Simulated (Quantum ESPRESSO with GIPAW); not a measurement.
# 17O shielding of SiO2 (Stishovite) under strain

GIPAW runs (PBEsol, plane-wave PAW from pslibrary 1.0.0 recipes, cutoffs 55 and 330 Ry, one 5×5×7 mesh for all shielding runs; Quantum ESPRESSO with GIPAW, a patched development version; no spin-orbit coupling, no macroscopic shape term) on SiO2 (Stishovite), space group P4_2/mnm before straining. The cell below is strained equally along all axes, and the atoms are relaxed in pw.x at each strain, zero included.

```xyz
6
Lattice="4.1773 0.0000 0.0000 0.0000 4.1773 0.0000 0.0000 0.0000 2.6652" Properties=species:S:1:pos:R:3 pbc="T T T"
Si    2.0886    2.0886    1.3326
Si    0.0000    0.0000    0.0000
O     3.3649    0.8124    1.3326
O     2.9011    2.9011    0.0000
O     0.8124    3.3649    1.3326
O     1.2762    1.2762    0.0000
```

The cell is an entry of the Crystallography Open Database.

The bonds are those of O (atom 3; bound to Si3). One row is withheld.

| strain (%) | mean bond (Å) | σ_iso Si (ppm) | σ_iso O (ppm) | span O (ppm) |
| --- | --- | --- | --- | --- |
| -2 | 1.7403 | 511.95 | 148.36 | 52.7 |
| -1.5 | 1.7489 | 510.37 | 144.48 | 55.2 |
| -1 | 1.7575 | ? | ? | ? |
| 0 | 1.7746 | 505.31 | 132.12 | 63.3 |
| +0.5 | 1.7832 | 503.50 | 127.76 | 66.3 |
| +1 | 1.7917 | 501.65 | 123.27 | 69.4 |
| +2 | 1.8088 | 497.78 | 113.89 | 75.9 |

**Task.** Fit σ_iso of O against strain, judge whether a straight line is enough, and predict the withheld row at -1 %.

1. With n = 6: Σx = 0.000, Σy = 789.88, Σx² = 11.5000, Σxy = -98.510.

2. Slope b = (nΣxy − ΣxΣy)/(nΣx² − (Σx)²) = -8.57 ppm per %, intercept a = (Σy − bΣx)/n = 131.65 ppm.

3. Residuals (run less line), in the order of the table: -0.42, -0.02, +0.47, +0.40, +0.19, -0.62 ppm. They bend in one sense; the largest is 1.8 % of the range of σ, so a line serves for most purposes and a parabola takes up the rest: σ = 132.13 − 8.615 x − 0.251 x², with residuals of 0.01 ppm or less.

4. At -1 % (inside the fitted range) the line gives 140.21 ppm and the parabola 140.49 ppm.

5. The run gives:

| strain (%) | mean bond (Å) | σ_iso Si (ppm) | σ_iso O (ppm) | span O (ppm) |
| --- | --- | --- | --- | --- |
| -1 | 1.7575 | 508.74 | 140.48 | 57.8 |

Prediction less run: the line misses by -0.27 ppm, the parabola by +0.01 ppm. By the parabola, a strain of +1 % changes σ of O by -8.87 ppm and one of −1 % by +8.36 ppm; the mean slope is -8.57 ppm per %, or 5.0 ppm for 0.01 Å of mean bond length. The shift moves the opposite way, scaled by the slope of a reference line. Over the table σ of Si goes from 511.95 to 497.78 ppm. Zero strain is the database's lattice with relaxed atoms, not this functional's rest cell, and neither cutoff nor mesh was tested for the slopes. The omitted shape term, common to all sites, changes with strain too. This build of gipaw.x prints that it is not audited and that its numbers are no references by themselves. The relaxations ran on cheaper settings and stop at small residual forces, which adds noise that small residuals can't be told from. 17O is quadrupolar, so a real line also moves with the field gradient, which is not computed here. pw.x warned of eigenvalues not converged in some cycles of these runs, which then met the threshold.

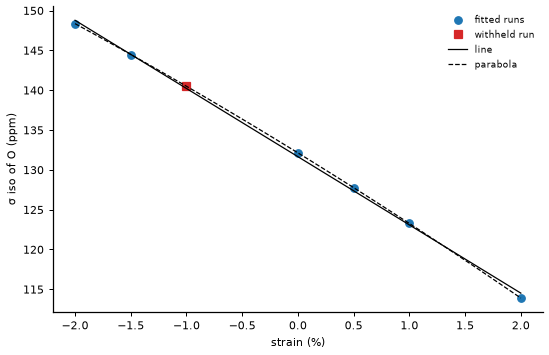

σ_iso of O against strain.

Wall times in the study that this comes from, which may hold more runs than are used here (PBEsol, SiO2, 6 atoms, k-mesh 5×5×7, cutoff 55 Ry), all on 4 MPI ranks of Arm Neoverse V1, shared host:

| program | run | runs | wall time |
| --- | --- | --- | --- |
| Quantum ESPRESSO's pw.x | SCF | 7 | 30 to 40 s each |
| Quantum ESPRESSO's gipaw.x | NMR shieldings | 7 | 2 to 2.6 min each |

Each time is that of one step. Some steps read the files of earlier runs, which need not all be listed here.

[Banner, clock, file and message-heading lines were taken out of the pw.x and gipaw.x logs.]

[Logs are printed without paths, hosts, clocks, repeated set-up lines and the standing remarks that a program may print on its own settings, such as how far it seeks lower states.]

[Hosts, paths, dates, database ids (printed as entryN), source tags and the programs' standing remarks are cut or masked in the printed files.]

[This study's Quantum ESPRESSO runs used a patched development version (8.0dev).]
